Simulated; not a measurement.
## NiO₂: single-point calculation

NiO₂ (3 atoms in the cell), computed with DFT PBEsol, scalar-relativistic, plane waves, PAW, no spin polarisation.

The structure derives from an entry of the Crystallography Open Database. Figures and captions count atoms from 1; the log counts them from 0 in places.

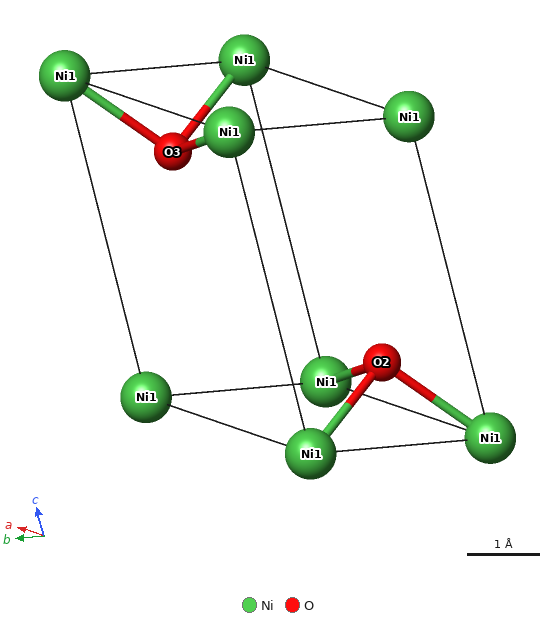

Figure 1. The input geometry (ball-and-stick view of the reduced cell, seen at an oblique angle; atoms are numbered from 1 in the order of the input). Near neighbours in the crystal (not all of them lie inside the picture): Ni has 6 O at 1.86 Å; O has 3 Ni at 1.86 Å.

Input file
```yaml
crystal:
  lattice:
    - [2.4104216942, -1.3917518004, -0.0004740482]
    - [2.4104216942, 1.3917518004, -0.0004740482]
    - [-1.5902138133, 0.0, 4.627137672]
  atoms:
    - { symbol: Ni, position: [0.0, 0.0, 0.0] }
    - { symbol: O, position: [0.7331907804, 0.7331907804, 0.2015751579] }
    - { symbol: O, position: [0.2668092196, 0.2668092196, 0.7984248421] }
basis:
  ecutwfc: 420
  ecutrho_ratio: 4
kpoints:
  mp_grid: { grid: [14, 14, 8] }
hamiltonian:
  xc: pbesol
scf:
  occupations: { method: gaussian, width: 0.05 }
output:
  forces: true
  stress: true
  eigenvalues: true
  eigenstates:
    kpoints:
      - [0.076923077, 0.153846154, 0.428571429]
      - [0.081526643, 0.15844972, 0.425534344]
      - [0.072319511, 0.149242588, 0.431608513]
      - [0.074265027, 0.156504204, 0.428571429]
      - [0.079581127, 0.151188104, 0.428571429]
      - [0.076922172, 0.153845248, 0.437408611]
      - [0.076923982, 0.153847059, 0.419734247]
      - [0.078298765, 0.158980892, 0.426423885]
      - [0.075547389, 0.148711416, 0.430718972]
      - [0.08017765, 0.157100727, 0.432672717]
      - [0.073668504, 0.150591581, 0.42447014]
      - [0.075042911, 0.155725039, 0.43482026]
      - [0.078803242, 0.151967269, 0.422322597]
      - [0.078045799, 0.158038127, 0.431920116]
      - [0.075800355, 0.14965418, 0.425222741]
      - [0.0, 0.269230769, 0.214285714]
      - [0.004603566, 0.273834336, 0.21124863]
      - [-0.004603566, 0.264627203, 0.217322799]
      - [-0.00265805, 0.271888819, 0.214285714]
      - [0.00265805, 0.266572719, 0.214285714]
      - [-9.05e-07, 0.269229864, 0.223122896]
      - [9.05e-07, 0.269231675, 0.205448532]
      - [0.001375688, 0.274365507, 0.212138171]
      - [-0.001375688, 0.264096031, 0.216433257]
      - [0.003254573, 0.272485342, 0.218387002]
      - [-0.003254573, 0.265976196, 0.210184426]
      - [-0.001880165, 0.271109654, 0.220534546]
      - [0.001880165, 0.267351884, 0.208036883]
      - [0.001122722, 0.273422743, 0.217634402]
      - [-0.001122722, 0.265038796, 0.210937027]
    de_dk: true
    e_range: [-1.06759379538, 1.063409200133]
```

Run as:
```bash
dft run input.yaml --threads 4 --pin off --max-ram 9216MiB --backend cpu --events-out ev --progress --plain --runs-dir out
```

What the program printed
```
Engine: dft, aarch64-unknown-linux-gnu
Pseudopotentials: kind: paw
Pseudopotential: Ni, paw, valence charge 18, recommended cutoff 420 eV (normal), Ni.paw
Pseudopotential: O, paw, valence charge 6, recommended cutoff 420 eV (normal), O.paw
Functional definition: PBEsol
  exchange = pbesol_x
  correlation = pbesol_c
Crystal: 3 atoms, lattice volume = 31.043 Å³
Basis set: ecut = 420 eV, 615 PW (Γ), exchange–correlation on 40×40×72 points (8 copies of the dense FFT grid, shifted against one another)
Bands: 19, of which v1, the nominal top of the filled ones, is band 15 counted from 1 (14 counted from 0)
Symmetry: 4 space group operations
Space group: C2/m (ITA 12), of the structure as read, at distance tolerance 3.1e-5 Å
k-points: 429 of 1568
Non-local potential: Ni, projectors of the file, l = 0: 3, l = 1: 2, l = 2: 3, l = 3: 1
Non-local potential: O, projectors of the file, l = 0: 2, l = 1: 2, l = 2: 1
PAW form: soft (Blöchl's): semilocal exchange-correlation on the pseudo side does not see the compensation charge
PAW frozen core: Ni, regenerated for the run's functional, and the local potential with it (the file was generated under x = pbe(κ = 0.804, μ = 0.2195149727645171), c = pbe(β = 0.06672455060314922))
PAW frozen core: O, regenerated for the run's functional, and the local potential with it (the file was generated under x = pbe(κ = 0.804, μ = 0.2195149727645171), c = pbe(β = 0.06672455060314922))
PAW one-centre angular grid: Ni, 590 points (default); XC on 64 Gauss nodes
PAW one-centre angular grid: O, 110 points (default); XC on 64 Gauss nodes
Initial density: superposition of atomic densities (neutral atoms: chi_scale 0, normalization atom), corrected by the library's trained network
Initial wavefunctions: pseudopotential atomic-orbital guess
Functional: x = pbesol(κ = 0.804, μ = 0.12345679012345678), c = pbesol(β = 0.046)
SCF iter   1: F=—  HF=-6923.854982 eV  |F-HF|=—  |Δ(HF+E_count)|=         —  Δρ=1.57e-2  dr2=4.16e-2  ethr=1.77e-3  ⟨swp⟩=6.1  Hψ=36827  notcnv=0
preconditioner: auto → none  [insulator: Δε(μ)=0.962 eV  Ē_g=12.844 eV  σ=0.050 eV  W_gap=1.00  n_scr=8 (ndim 8)  ℏωp=31.3 eV  f_vac=0.210  D(μ)=0.00/eV (n_scr^D=0)  ε∞_Penn≈6.9]
SCF iter   2: F=—  HF=-6923.840954 eV  |F-HF|=—  |Δ(HF+E_count)|=   1.40e-2  Δρ=6.69e-3  dr2=9.84e-3  ethr=1.39e-4  ⟨swp⟩=2.0  Hψ=17718  notcnv=0
SCF iter   3: F=—  HF=-6923.846596 eV  |F-HF|=—  |Δ(HF+E_count)|=   5.64e-3  Δρ=1.68e-2  dr2=6.37e-2  ethr=3.28e-5  ⟨swp⟩=2.0  Hψ=15590  notcnv=0  recentre
SCF iter   4: F=—  HF=-6923.839691 eV  |F-HF|=—  |Δ(HF+E_count)|=   6.90e-3  Δρ=1.40e-3  dr2=1.32e-4  ethr=3.28e-5  ⟨swp⟩=2.2  Hψ=13718  notcnv=0
SCF iter   5: F=—  HF=-6923.839765 eV  |F-HF|=—  |Δ(HF+E_count)|=   7.41e-5  Δρ=1.76e-4  dr2=2.92e-6  ethr=4.39e-7  ⟨swp⟩=2.1  Hψ=13069  notcnv=0
SCF iter   6: F=—  HF=-6923.839762 eV  |F-HF|=—  |Δ(HF+E_count)|=   2.68e-6  Δρ=1.76e-5  dr2=3.37e-8  ethr=9.74e-9  ⟨swp⟩=2.0  Hψ=13422  notcnv=0
SCF iter   7: F=—  HF=-6923.839762 eV  |F-HF|=—  |Δ(HF+E_count)|=   5.55e-8  Δρ=4.22e-6  dr2=2.94e-9  ethr=1.12e-10  ⟨swp⟩=2.0  Hψ=13380  notcnv=0
SCF iter   8: F=—  HF=-6923.839762 eV  |F-HF|=—  |Δ(HF+E_count)|=  6.03e-10  Δρ=9.90e-7  dr2=2.11e-10  ethr=9.81e-12  ⟨swp⟩=2.0  Hψ=12002  notcnv=0
SCF iter   9: F=-6923.839762 eV  HF=-6923.839762 eV  |F-HF|=5.46e-12  |Δ(HF+E_count)|=  1.34e-10  Δρ=1.07e-7  dr2=1.10e-12  ethr=1.00e-12  ⟨swp⟩=4.9  Hψ=43459  notcnv=0
SCF 1 converged in 9 iterations: F = -6923.839762 eV  dr2 = 1.10e-12
  greatest PAW one-centre occupation: 1.000 electrons in one spin orbital (limit 2), on the Ni atom at site 0 (counted from 0), in its partial waves of l = 0
```

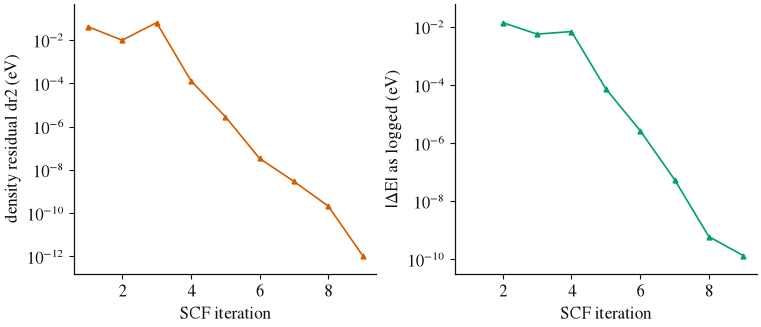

Figure 2. Convergence of the self-consistent field: density residual dr2 and size of the energy change against the SCF iteration. The residual comes down, with one marked jump up, by a factor of about 6, at step 3.

```
NSCF: frozen V_eff on 30 k-points
SCF converged after 9 iterations
Free energy (F): -6923.839762 eV
Harris-Foulkes:  -6923.839762 eV  (|F-HF|=5.46e-12)
Internal energy: -6923.839762 eV  (E = F + TS)
E sigma→0 (E₀):  -6923.839762 eV
Fermi energy:    7.850916 eV
--- Per-component energies (eV) ---
  E_band       = -502.433089
  E_kinetic    = 623.973094
  E_local      = -6121.825304  (includes V_loc(G=0)·N_el)
  E_nonlocal   = 723.406113
  E_hartree    = 2569.970796
  E_xc         = -229.058694
  E_vxc        = -294.793292  (∫ρ·V_xc dr)
  E_paw        = -1887.579249  (= ΣΔE_a)
  E_vpaw       = -573.140249  (= ΣTr[D̂ρ^β])
  E_aug_tail   = 0.004937  (compensation charges beyond the density's cutoff)
  E_ewald      = -2602.999321
  E_core_change = 0.267865  (= ΣΔE_core)
  E_smearing   = -0.000000  (= −TS)
  E_closure    = -0.000000  (closes the sum)
  Σ components = -6923.839762   (vs F -6923.839762, Δ=0.00e0)
--- Forces (eV/Å), atoms counted from 1 ---
  atom   1  Ni     0.00000000     0.00000000     0.00000000
  atom   2  O      0.00037039     0.00000000    -0.00016041
  atom   3  O     -0.00037039    -0.00000000     0.00016041
  max |Σ_I F_I| component: 5.42e-20 eV/Å
--- Stress (GPa, compression-positive) ---
        0.463350      -0.000000      -0.007723
       -0.000000       0.455690       0.000000
       -0.007723       0.000000       0.511173
  P = ⅓ Tr σ = 0.4767 GPa (4.767 kbar)
--- Band table (eV; the first three rows and the last of 429) ---
  k-point 0: bands = ["-96.5887", "-57.1731", "-57.1731", "-56.8863", "-12.4375", "-9.8120", "1.3975", "1.6313", "1.6318", "5.1900", "5.1902", "6.2325", "6.2334", "6.5259", "7.0215", "9.6584", "9.6595", "15.0625", "18.3634"]
  k-point 1: bands = ["-96.5887", "-57.1731", "-57.1731", "-56.8863", "-12.4237", "-9.8383", "1.4845", "1.6327", "1.6332", "5.1902", "5.1904", "6.2268", "6.2275", "6.3004", "7.1129", "9.6618", "9.6626", "15.2533", "18.3321"]
  k-point 2: bands = ["-96.5887", "-57.1731", "-57.1731", "-56.8863", "-12.3892", "-9.9026", "1.6365", "1.6367", "1.7127", "5.1907", "5.1909", "5.8644", "6.2132", "6.2134", "7.2149", "9.6705", "9.6705", "15.7734", "18.1949"]
  k-point 428: bands = ["-96.5835", "-57.2291", "-57.1866", "-56.8782", "-10.3872", "-10.3498", "0.5667", "2.3537", "2.6195", "3.2643", "4.5218", "5.3281", "5.5931", "5.7037", "6.3420", "8.8673", "9.5176", "20.2382", "20.8036"]
```

Key numbers

- outcome: converged
- space group (tolerance 0.01 Å): C2/m (12)
- electrons treated: 30
- free energy: −6923.8398 eV
- Fermi energy: 7.851 eV
- gap on the k-point mesh: 0.93 eV
- pressure: 0.48 GPa
- largest force (length of the vector): under 0.001 eV/Å
- hardware: 4 threads of Arm Neoverse N1, 98 GiB of memory available, shared host
- wall time: 8.1 s (CPU time 30 s)
- peak memory: 0.48 GiB
